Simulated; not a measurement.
**O_i (6-fold void) (0) in a 72-atom cell of SiO2 (P3_221)**

How does the lattice of SiO2 (P3_221) respond to O_i (6-fold void) at charge 0, and which states lie at the filling edge? The model is a cell of 72 host atoms with 1 O put in.

Method: plane-wave PAW DFT, PBEsol; relaxation and single points of a defect supercell.

## (1) Starting point

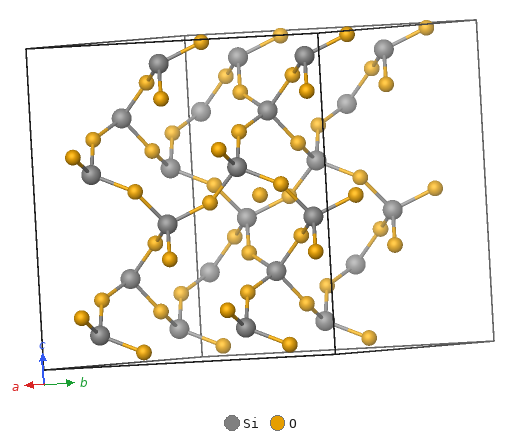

The starting structure, seen slightly off an axis (silicon grey, oxygen orange).

The cell holds 73 atoms: 24 Si and 49 O. Cell: a = 9.896 Å, b = 9.896 Å, c = 10.882 Å, α = 90.0°, β = 90.0°, γ = 120.0°. It derives from SiO2 (space group P3_221). Nearest the centre at fractional (0.463, 0.173, 0.405): O73 at 0.00 Å, O9 at 2.18 Å, Si3 at 2.18 Å, O17 at 2.19 Å, O40 at 2.19 Å, O23 at 2.19 Å, O7 at 2.37 Å, O43 at 2.63 Å.

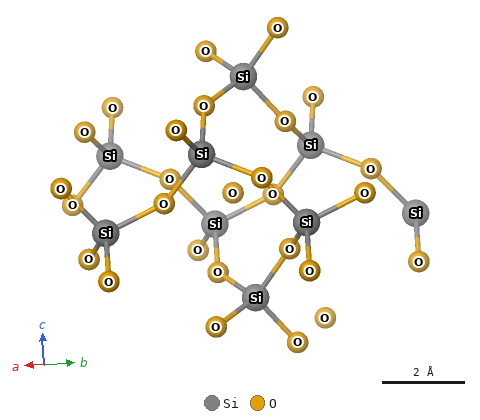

The atoms within 5 Å of the centre. Bonds to atoms that aren't drawn are left out.

Screening for the image-charge correction: ε∞ = (2.49, 2.49, 2.52), ε0 = (4.62, 4.62, 4.85), from a response run on this crystal (DFPT, PBEsol) at that run's own cell.

The cell's shortest repeat is 9.9 Å.

The run is spin-polarised, with the moment locked to 2 μB.

## (2) Geometry, PBEsol

Each atom starts 0.05 Å or so off its site in a random direction. Forces are taken at one point at (¼, ¼, ¼). The moment is locked at 2 μB to get this spin state; other moments, where tried, are runs of their own.

Input file q0_M2.relax/input.yaml:

```yaml
crystal:
  lattice:
    - [9.89597334, 0.0, 0.0]
    - [-4.94798667, 8.57016431, 0.0]
    - [0.0, 0.0, 10.88247842]
  atoms:
    - { symbol: Si, position: [0.0, 0.23518716, 0.16666667] }
    - { symbol: Si, position: [0.26481284, 0.26481284, 0.0] }
    - { symbol: Si, position: [0.23518716, 0.0, 0.33333333] }
    - { symbol: O, position: [0.0728039, 0.36653248, 0.27390324] }
    - { symbol: O, position: [0.29372858, 0.4271961, 0.44056991] }
    - { symbol: O, position: [0.13346752, 0.20627142, 0.10723658] }
    - { symbol: O, position: [0.20627142, 0.13346752, 0.39276342] }
    - { symbol: O, position: [0.4271961, 0.29372858, 0.05943009] }
    - { symbol: O, position: [0.36653248, 0.0728039, 0.22609676] }
    - { symbol: Si, position: [0.0, 0.23518716, 0.66666667] }
    - { symbol: Si, position: [0.26481284, 0.26481284, 0.5] }
    - { symbol: Si, position: [0.23518716, 0.0, 0.83333333] }
    - { symbol: O, position: [0.0728039, 0.36653248, 0.77390324] }
    - { symbol: O, position: [0.29372858, 0.4271961, 0.94056991] }
    - { symbol: O, position: [0.13346752, 0.20627142, 0.60723658] }
    - { symbol: O, position: [0.20627142, 0.13346752, 0.89276342] }
    - { symbol: O, position: [0.4271961, 0.29372858, 0.55943009] }
    - { symbol: O, position: [0.36653248, 0.0728039, 0.72609676] }
    - { symbol: Si, position: [0.0, 0.73518716, 0.16666667] }
    - { symbol: Si, position: [0.26481284, 0.76481284, 0.0] }
    - { symbol: Si, position: [0.23518716, 0.5, 0.33333333] }
    - { symbol: O, position: [0.0728039, 0.86653248, 0.27390324] }
    - { symbol: O, position: [0.29372858, 0.9271961, 0.44056991] }
    - { symbol: O, position: [0.13346752, 0.70627142, 0.10723658] }
    - { symbol: O, position: [0.20627142, 0.63346752, 0.39276342] }
    - { symbol: O, position: [0.4271961, 0.79372858, 0.05943009] }
    - { symbol: O, position: [0.36653248, 0.5728039, 0.22609676] }
    - { symbol: Si, position: [0.0, 0.73518716, 0.66666667] }
    - { symbol: Si, position: [0.26481284, 0.76481284, 0.5] }
    - { symbol: Si, position: [0.23518716, 0.5, 0.83333333] }
    - { symbol: O, position: [0.0728039, 0.86653248, 0.77390324] }
    - { symbol: O, position: [0.29372858, 0.9271961, 0.94056991] }
    - { symbol: O, position: [0.13346752, 0.70627142, 0.60723658] }
    - { symbol: O, position: [0.20627142, 0.63346752, 0.89276342] }
    - { symbol: O, position: [0.4271961, 0.79372858, 0.55943009] }
    - { symbol: O, position: [0.36653248, 0.5728039, 0.72609676] }
    - { symbol: Si, position: [0.5, 0.23518716, 0.16666667] }
    - { symbol: Si, position: [0.76481284, 0.26481284, 0.0] }
    - { symbol: Si, position: [0.73518716, 0.0, 0.33333333] }
    - { symbol: O, position: [0.5728039, 0.36653248, 0.27390324] }
    - { symbol: O, position: [0.79372858, 0.4271961, 0.44056991] }
    - { symbol: O, position: [0.63346752, 0.20627142, 0.10723658] }
    - { symbol: O, position: [0.70627142, 0.13346752, 0.39276342] }
    - { symbol: O, position: [0.9271961, 0.29372858, 0.05943009] }
    - { symbol: O, position: [0.86653248, 0.0728039, 0.22609676] }
    - { symbol: Si, position: [0.5, 0.23518716, 0.66666667] }
    - { symbol: Si, position: [0.76481284, 0.26481284, 0.5] }
    - { symbol: Si, position: [0.73518716, 0.0, 0.83333333] }
    - { symbol: O, position: [0.5728039, 0.36653248, 0.77390324] }
    - { symbol: O, position: [0.79372858, 0.4271961, 0.94056991] }
    - { symbol: O, position: [0.63346752, 0.20627142, 0.60723658] }
    - { symbol: O, position: [0.70627142, 0.13346752, 0.89276342] }
    - { symbol: O, position: [0.9271961, 0.29372858, 0.55943009] }
    - { symbol: O, position: [0.86653248, 0.0728039, 0.72609676] }
    - { symbol: Si, position: [0.5, 0.73518716, 0.16666667] }
    - { symbol: Si, position: [0.76481284, 0.76481284, 0.0] }
    - { symbol: Si, position: [0.73518716, 0.5, 0.33333333] }
    - { symbol: O, position: [0.5728039, 0.86653248, 0.27390324] }
    - { symbol: O, position: [0.79372858, 0.9271961, 0.44056991] }
    - { symbol: O, position: [0.63346752, 0.70627142, 0.10723658] }
    - { symbol: O, position: [0.70627142, 0.63346752, 0.39276342] }
    - { symbol: O, position: [0.9271961, 0.79372858, 0.05943009] }
    - { symbol: O, position: [0.86653248, 0.5728039, 0.22609676] }
    - { symbol: Si, position: [0.5, 0.73518716, 0.66666667] }
    - { symbol: Si, position: [0.76481284, 0.76481284, 0.5] }
    - { symbol: Si, position: [0.73518716, 0.5, 0.83333333] }
    - { symbol: O, position: [0.5728039, 0.86653248, 0.77390324] }
    - { symbol: O, position: [0.79372858, 0.9271961, 0.94056991] }
    - { symbol: O, position: [0.63346752, 0.70627142, 0.60723658] }
    - { symbol: O, position: [0.70627142, 0.63346752, 0.89276342] }
    - { symbol: O, position: [0.9271961, 0.79372858, 0.55943009] }
    - { symbol: O, position: [0.86653248, 0.5728039, 0.72609676] }
    - { symbol: O, position: [0.462931, 0.173328, 0.405135] }
  host:
    repeats: [2, 2, 2]
    atoms:
      - { symbol: Si, position: [0.0, 0.47037431, 0.33333333] }
      - { symbol: Si, position: [0.52962569, 0.52962569, 0.0] }
      # ... 7 more atoms of the perfect host
basis:
  ecutwfc: 420
  xc_grid: 2
hamiltonian:
  xc: pbesol
kpoints:
  mp_grid: { grid: [1, 1, 1], shift: [0.25, 0.25, 0.25] }
magnetization:
  spin_polarized: true
  initial_magnetization: 2
  spin_locking: { lock_magnetization: hard }
scf:
  occupations: { method: fixed }
  max_iter: 60
output:
  forces: true
  charged_corrections:
    epsilon: [2.49, 2.49, 2.52]
    static_epsilon: [4.62, 4.62, 4.85]
    defect_position: [0.462931, 0.173328, 0.405135]
relax:
  f_tol: 0.02
  max_steps: 80
  random_displacement: { amplitude: 0.05, seed: 2746 }
checkpoint:
  write: "../q0_M2.relax.run"
  compress: false
  write_wavefunctions: true
  write_every: 100000
```

Command:

```console
> dft run input.yaml --threads 8 --pin off --max-ram 22609MiB --backend cpu --events-out ev --progress --plain --runs-dir out
```

Numbers of over 12 decimals in the logs are rounded to 6 here.

The program printed:

```text
[... repeated set-up lines and file paths are left out, and long positions are rounded to six places ...]
Engine: dft, aarch64-unknown-linux-gnu
Pseudopotentials: kind: paw
Pseudopotential: Si, paw, valence charge 4, recommended cutoff 420 eV (normal), Si.paw
Pseudopotential: O, paw, valence charge 6, recommended cutoff 420 eV (normal), O.paw
Functional definition: PBEsol
  exchange = pbesol_x
  correlation = pbesol_c
Crystal: 73 atoms, lattice volume = 922.944 Å³
Basis set: ecut = 420 eV, 18049 PW (Γ), exchange–correlation on 144×144×150 points (8 copies of the dense FFT grid, shifted against one another)
Bands: 269, of which v1, the nominal top of the filled ones, is band 195 counted from 1 (194 counted from 0)
Symmetry: 1 space group operations
k-points: 1
Non-local potential: Si, projectors of the file, l = 0: 2, l = 1: 2, l = 2: 2
Non-local potential: O, projectors of the file, l = 0: 2, l = 1: 2, l = 2: 1
PAW form: soft (Blöchl's): semilocal exchange-correlation on the pseudo side does not see the compensation charge
PAW frozen core: Si, regenerated for the run's functional, and the local potential with it (the file was generated under x = pbe(κ = 0.804, μ = 0.219515), c = pbe(β = 0.066725))
PAW frozen core: O, regenerated for the run's functional, and the local potential with it (the file was generated under x = pbe(κ = 0.804, μ = 0.219515), c = pbe(β = 0.066725))
PAW one-centre angular grid: Si, 110 points (default); XC on 64 Gauss nodes
PAW one-centre angular grid: O, 110 points (default); XC on 64 Gauss nodes
Initial density: superposition of atomic densities (chi_scale 0.1, normalization cell, long waves kept (reshape's long-wave potential 0.19 eV rms))
Starting moments: Σ|m| = 2 μB on 73 of 73 sites
Initial wavefunctions: pseudopotential atomic-orbital guess
Functional: x = pbesol(κ = 0.804, μ = 0.123457), c = pbesol(β = 0.046)
SCF iter   1: F=—  HF=-42506.027176 eV  |F-HF|=—  |Δ(HF+E_count)|=         —  Δρ=6.69e-2 (↑6.12e-2 ↓6.69e-2)  dr2=1.27e2  dr2_m=3.02e0  M=2.000 μB ∫|m|=2.095 μB  β_m=0.30  ethr=3.10e-3  ⟨swp⟩=4.0  Hψ=1906  notcnv=0  defer=138
preconditioner: auto → Resta (q_TF=auto, 2.363 Å⁻¹)  ε∞=2.9  [insulator: Δε(μ)=0.637 eV  Ē_g=17.731 eV  n_scr=212 (ndim 8)  ℏωp=24.1 eV  f_vac=0.006  ε∞_Penn≈2.9]
spin=Collinear: Resta preconditioning applied to the charge; magnetization (m = ρ↑ − ρ↓) channel mixes plain (no charge-response kernel on spin).
SCF iter   2: F=—  HF=-42475.835934 eV  |F-HF|=—  |Δ(HF+E_count)|=    3.02e1  Δρ=3.24e-2 (↑3.07e-2 ↓3.24e-2)  dr2=2.75e1  dr2_m=1.43e0  M=2.000 μB ∫|m|=2.074 μB  β_m=0.42  ethr=3.10e-3  ⟨swp⟩=3.0  Hψ=954  notcnv=0  defer=144
SCF iter   3: F=—  HF=-42469.844300 eV  |F-HF|=—  |Δ(HF+E_count)|=    5.99e0  Δρ=1.44e-2 (↑1.37e-2 ↓1.44e-2)  dr2=2.87e0  dr2_m=3.12e-1  M=2.000 μB ∫|m|=2.072 μB  β_m=0.64  ethr=3.10e-3  ⟨swp⟩=2.0  Hψ=853  notcnv=0  defer=143
SCF iter   4: F=—  HF=-42469.981983 eV  |F-HF|=—  |Δ(HF+E_count)|=   1.38e-1  Δρ=5.55e-3 (↑4.41e-3 ↓5.55e-3)  dr2=7.42e-1  dr2_m=1.91e-2  M=2.000 μB ∫|m|=2.085 μB  β_m=0.53  ethr=7.37e-4  ⟨swp⟩=2.5  Hψ=780  notcnv=0  defer=144
SCF iter   5: F=—  HF=-42469.881540 eV  |F-HF|=—  |Δ(HF+E_count)|=   1.00e-1  Δρ=1.01e-3 (↑8.69e-4 ↓1.01e-3)  dr2=2.95e-2  dr2_m=1.16e-3  M=2.000 μB ∫|m|=2.089 μB  β_m=0.71  ethr=1.90e-4  ⟨swp⟩=2.5  Hψ=854  notcnv=0  defer=144
SCF iter   6: F=—  HF=-42469.914122 eV  |F-HF|=—  |Δ(HF+E_count)|=   3.26e-2  Δρ=4.86e-4 (↑4.21e-4 ↓4.86e-4)  dr2=5.25e-3  dr2_m=1.29e-4  M=2.000 μB ∫|m|=2.090 μB  β_m=0.78  ethr=7.56e-6  ⟨swp⟩=2.5  Hψ=709  notcnv=0  defer=144
SCF iter   7: F=—  HF=-42469.919229 eV  |F-HF|=—  |Δ(HF+E_count)|=   5.11e-3  Δρ=2.86e-4 (↑2.17e-4 ↓2.86e-4)  dr2=1.70e-3  dr2_m=5.24e-5  M=2.000 μB ∫|m|=2.090 μB  β_m=0.67  ethr=1.34e-6  ⟨swp⟩=2.0  Hψ=930  notcnv=0  defer=144
SCF iter   8: F=—  HF=-42469.919373 eV  |F-HF|=—  |Δ(HF+E_count)|=   1.45e-4  Δρ=7.54e-5 (↑4.69e-5 ↓7.54e-5)  dr2=1.08e-4  dr2_m=1.28e-5  M=2.000 μB ∫|m|=2.090 μB  β_m=0.82  ethr=4.35e-7  ⟨swp⟩=2.0  Hψ=792  notcnv=0  defer=144
SCF iter   9: F=—  HF=-42469.919537 eV  |F-HF|=—  |Δ(HF+E_count)|=   1.63e-4  Δρ=3.29e-5 (↑3.29e-5 ↓3.04e-5)  dr2=2.55e-5  dr2_m=2.31e-7  M=2.000 μB ∫|m|=2.090 μB  β_m=0.70  ethr=2.76e-8  ⟨swp⟩=2.5  Hψ=791  notcnv=0  defer=144
SCF iter  10: F=-42469.919539 eV  HF=-42469.919538 eV  |F-HF|=1.44e-6  |Δ(HF+E_count)|=   1.41e-6  Δρ=7.77e-6 (↑6.11e-6 ↓7.77e-6)  dr2=1.13e-6  dr2_m=5.16e-8  M=2.000 μB ∫|m|=2.090 μB  ethr=2.56e-9  ⟨swp⟩=4.0  Hψ=1602  notcnv=0
SCF 1 converged in 10 iterations: F = -42469.919539 eV  dr2 = 1.13e-6
  greatest PAW one-centre occupation: 0.898 electrons in one spin orbital (limit 2), on the O atom at site 72 (counted from 0), in its partial waves of l = 0
relax step   1: F+E_penalty+E_count = -42469.91953944 eV  Δ(F+E_penalty+E_count) = +0.000e0 eV  max|allowed force component| = 4.079e0 eV/Å  Δτ_max = 0.0000 Å  (10 SCF iters, dr2 threshold 1.00e-5 eV, accepted)
[... the SCF cycles and remarks between the steps are left out from here to the last step ...]
relax step   2: F+E_penalty+E_count = -42472.07410620 eV  Δ(F+E_penalty+E_count) = -2.155e0 eV  max|allowed force component| = 2.683e0 eV/Å  Δτ_max = 0.1640 Å  (7 SCF iters, dr2 threshold 1.00e-4 eV, accepted)
relax step   3: F+E_penalty+E_count = -42473.53182821 eV  Δ(F+E_penalty+E_count) = -1.458e0 eV  max|allowed force component| = 6.105e-1 eV/Å  Δτ_max = 0.2000 Å  (8 SCF iters, dr2 threshold 1.00e-4 eV, accepted)
relax step   4: F+E_penalty+E_count = -42473.61692247 eV  Δ(F+E_penalty+E_count) = -8.509e-2 eV  max|allowed force component| = 5.921e-1 eV/Å  Δτ_max = 0.1425 Å  (7 SCF iters, dr2 threshold 2.33e-5 eV, accepted)
relax step   5: F+E_penalty+E_count = -42473.64126198 eV  Δ(F+E_penalty+E_count) = -2.434e-2 eV  max|allowed force component| = 2.255e-1 eV/Å  Δτ_max = 0.0426 Å  (6 SCF iters, dr2 threshold 2.19e-5 eV, accepted)
relax step   6: F+E_penalty+E_count = -42473.63603387 eV  Δ(F+E_penalty+E_count) = +5.228e-3 eV  max|allowed force component| = 6.091e-1 eV/Å  Δτ_max = 0.1237 Å  (8 SCF iters, dr2 threshold 7.38e-6 eV, rejected (line search))
relax step   7: F+E_penalty+E_count = -42473.66295898 eV  Δ(F+E_penalty+E_count) = -2.170e-2 eV  max|allowed force component| = 1.212e-1 eV/Å  Δτ_max = 0.0608 Å  (9 SCF iters, accepted)
relax step   8: F+E_penalty+E_count = -42473.66590694 eV  Δ(F+E_penalty+E_count) = -2.948e-3 eV  max|allowed force component| = 4.165e-2 eV/Å  Δτ_max = 0.0310 Å  (7 SCF iters, dr2 threshold 2.13e-6 eV, accepted)
relax step   9: F+E_penalty+E_count = -42473.66675911 eV  Δ(F+E_penalty+E_count) = -8.522e-4 eV  max|allowed force component| = 5.783e-2 eV/Å  Δτ_max = 0.0370 Å  (9 SCF iters, accepted)
relax step  10: F+E_penalty+E_count = -42473.66723108 eV  Δ(F+E_penalty+E_count) = -4.720e-4 eV  max|allowed force component| = 5.800e-2 eV/Å  Δτ_max = 0.0174 Å  (8 SCF iters, accepted)
relax step  11: F+E_penalty+E_count = -42473.66741648 eV  Δ(F+E_penalty+E_count) = -1.854e-4 eV  max|allowed force component| = 3.689e-2 eV/Å  Δτ_max = 0.0101 Å  (6 SCF iters, dr2 threshold 3.36e-6 eV, accepted)
relax step  12: F+E_penalty+E_count = -42473.66767484 eV  Δ(F+E_penalty+E_count) = -2.584e-4 eV  max|allowed force component| = 2.013e-2 eV/Å  Δτ_max = 0.0053 Å  (6 SCF iters, dr2 threshold 5.50e-7 eV, accepted)
SCF iter   1: F=—  HF=-42473.668878 eV  |F-HF|=—  |Δ(HF+E_count)|=         —  Δρ=1.03e-4 (↑7.64e-5 ↓1.03e-4)  dr2=1.17e-4  dr2_m=2.55e-5  M=2.000 μB ∫|m|=2.113 μB  β_m=0.30  ethr=3.73e-7  ⟨swp⟩=4.0  Hψ=1064  notcnv=0  defer=144
SCF iter   2: F=—  HF=-42473.668874 eV  |F-HF|=—  |Δ(HF+E_count)|=   4.74e-6  Δρ=7.19e-5 (↑5.41e-5 ↓7.19e-5)  dr2=5.36e-5  dr2_m=1.38e-5  M=2.000 μB ∫|m|=2.113 μB  β_m=0.60  ethr=2.99e-8  ⟨swp⟩=2.0  Hψ=654  notcnv=0  defer=138
SCF iter   3: F=—  HF=-42473.667708 eV  |F-HF|=—  |Δ(HF+E_count)|=   1.17e-3  Δρ=3.28e-5 (↑1.69e-5 ↓3.28e-5)  dr2=1.77e-5  dr2_m=1.36e-6  M=2.000 μB ∫|m|=2.112 μB  β_m=0.51  ethr=1.37e-8  ⟨swp⟩=2.0  Hψ=743  notcnv=0  defer=138
SCF iter   4: F=—  HF=-42473.667706 eV  |F-HF|=—  |Δ(HF+E_count)|=   2.47e-6  Δρ=7.91e-6 (↑5.77e-6 ↓7.91e-6)  dr2=7.87e-7  dr2_m=1.14e-7  M=2.000 μB ∫|m|=2.112 μB  β_m=0.55  ethr=4.55e-9  ⟨swp⟩=2.0  Hψ=742  notcnv=0  defer=138
SCF iter   5: F=—  HF=-42473.667706 eV  |F-HF|=—  |Δ(HF+E_count)|=   5.76e-9  Δρ=3.26e-6 (↑2.27e-6 ↓3.26e-6)  dr2=1.46e-7  dr2_m=2.27e-8  M=2.000 μB ∫|m|=2.112 μB  β_m=0.65  ethr=2.02e-10  ⟨swp⟩=2.0  Hψ=742  notcnv=0  defer=138
SCF iter   6: F=-42473.667706 eV  HF=-42473.667706 eV  |F-HF|=4.48e-9  |Δ(HF+E_count)|=   3.71e-8  Δρ=1.01e-6 (↑7.30e-7 ↓1.01e-6)  dr2=1.99e-8  dr2_m=1.45e-9  M=2.000 μB ∫|m|=2.112 μB  ethr=2.56e-11  ⟨swp⟩=4.0  Hψ=1570  notcnv=0
SCF 13 converged in 6 iterations: F = -42473.667706 eV  dr2 = 1.99e-8
relax step  13: F+E_penalty+E_count = -42473.66770567 eV  Δ(F+E_penalty+E_count) = -3.083e-5 eV  max|allowed force component| = 1.202e-2 eV/Å  Δτ_max = 0.0017 Å  (6 SCF iters, accepted)
NSCF: frozen V_eff on 1 k-points
the band table was solved once a step of the walk had ended and its energy, with any forces and stress, was formed, with the checks that follow a solve (2900 applications of the Hamiltonian). They found nothing against the state; [...]
SCF converged after 6 iterations
Stability checked in part: among states of this total moment the steps that led to this state did not find it unstable. No probe was made; neither looks for a lower state of another moment (fixed_total_moment; see scf.lower_state_search)
Magnetization: 2.0000 μB (196.0000 up, 194.0000 down)
Absolute magnetization: 2.1132 μB (∫|ρ↑−ρ↓|, with the PAW one-centre terms)
Spin contamination: 0.0058 ħ² per cell (⟨S²⟩ above its minimum at these occupations)
Per-site moments (μB) at R_I (Å): [(9.920704580534041e-7, 0.668102), (2.4811819092442673e-6, 0.666823), (-0.0052619, 0.677026), [... 70 left out ...]
Free energy (F): -42473.667706 eV
Harris-Foulkes:  -42473.667706 eV  (|F-HF|=4.48e-9)
Internal energy: -42473.667706 eV  (E = F + TS)
E sigma→0 (E₀):  -42473.667706 eV
Fermi energy:    2.627277 (↑ 2.521647, ↓ 2.627277) eV
--- Per-component energies (eV) ---
  E_band       = -1712.897104
  E_kinetic    = 9788.440753
  E_local      = -23959.327050  (includes V_loc(G=0)·N_el)
  E_nonlocal   = 2952.453511
  E_hartree    = 8556.471135
  E_xc         = -4906.979986
  E_vxc        = -5737.635638  (∫ρ·V_xc dr)
  E_paw        = -19491.722461  (= ΣΔE_a)
  E_vpaw       = -1869.898473  (= ΣTr[D̂ρ^β])
  E_aug_tail   = 0.126496  (compensation charges beyond the density's cutoff)
  E_ewald      = -15415.616668
  E_core_change = 2.486563  (= ΣΔE_core)
  E_smearing   = -0.000000  (= −TS)
  E_closure    = -0.000000  (closes the sum)
  Σ components = -42473.667706   (vs F -42473.667706, Δ=0.00e0)
--- Forces (eV/Å), atoms counted from 1 ---
  atom   1  Si    -0.00045967    -0.00045707    -0.00142695
  atom   2  Si     0.00171679     0.00237499     0.00232348
  atom   3  Si    -0.00000923     0.00443417     0.00016026
  [... 3 atoms left out ...]
  atom   7  O      0.00053524    -0.00045189    -0.00022979
  [... 1 atom left out ...]
  atom   9  O     -0.00184121    -0.00382682    -0.00058848
  [... 7 atoms left out ...]
  atom  17  O      0.00173815     0.00134814     0.00439006
  [... 5 atoms left out ...]
  atom  23  O      0.00099987    -0.00525140     0.00158463
  [... 13 atoms left out ...]
  atom  37  Si    -0.00170059     0.00016722    -0.00328099
  [... 2 atoms left out ...]
  atom  40  O      0.00240277     0.00595459     0.00308515
  [... 2 atoms left out ...]
  atom  43  O     -0.00172793     0.00286659     0.00218064
  [... 7 atoms left out ...]
  atom  51  O     -0.00391323     0.00174295     0.00349346
  [... 21 atoms left out ...]
  atom  73  O      0.00096948     0.00170078     0.00098163
  max |Σ_I F_I| component: 2.32e-5 eV/Å
--- Band table (eV) ---
  k-point 0 ↑: bands = ["-16.9377", "-16.6664", "-16.5992", "-16.5673", [... 261 left out ...] "14.1582", "14.2151", "14.2501", "14.2754"]
  k-point 0 ↓: bands = ["-16.7562", "-16.5970", "-16.5803", "-16.5324", [... 261 left out ...] "14.1650", "14.2269", "14.2594", "14.2868"]
--- Relaxed structure (13 steps of the walk, 12 accepted, 0 SCFs on fresh bases) ---
  F+E_penalty+E_count = -42473.66770567 eV   max|allowed force component| = 1.202e-2 eV/Å
  atoms:
    - { symbol: Si, position: [0.004010, 0.230435, 0.165289] }
    - { symbol: Si, position: [0.266892, 0.264355, -0.005075] }
    - { symbol: Si, position: [0.249258, 0.018894, 0.339492] }
    [... 3 atoms left out ...]
    - { symbol: O, position: [0.190648, 0.134289, 0.396953] }
    [... 1 atom left out ...]
    - { symbol: O, position: [0.360072, 0.076014, 0.212439] }
    [... 7 atoms left out ...]
    - { symbol: O, position: [0.424779, 0.293849, 0.561728] }
    [... 5 atoms left out ...]
    - { symbol: O, position: [0.270510, 0.910072, 0.445236] }
    [... 13 atoms left out ...]
    - { symbol: Si, position: [0.503590, 0.238952, 0.158248] }
    [... 2 atoms left out ...]
    - { symbol: O, position: [0.576783, 0.375682, 0.261871] }
    [... 2 atoms left out ...]
    - { symbol: O, position: [0.719385, 0.134358, 0.394278] }
    [... 7 atoms left out ...]
    - { symbol: O, position: [0.636199, 0.208895, 0.608629] }
    [... 21 atoms left out ...]
    - { symbol: O, position: [0.450245, 0.144268, 0.402898] }
```

Wall time 5 min (8 threads of Arm Neoverse V2, shared host); peak memory 2.8 GiB.

(Part 1 of 2 ends here.)

[Logs are printed without paths, hosts, clocks, repeated set-up lines and the standing remarks that a program may print on its own settings, such as how far it seeks lower states.]

[Hosts, paths, dates, database ids (printed as entryN), source tags and the programs' standing remarks are cut or masked in the printed files.]

[A defect's name tells the site on which it was built; relaxed atoms can leave that site.]

[For some hosts the program warned that the k-mesh of the response run may be too coarse for force constants and the static dielectric constant; such warnings are not shown here.]
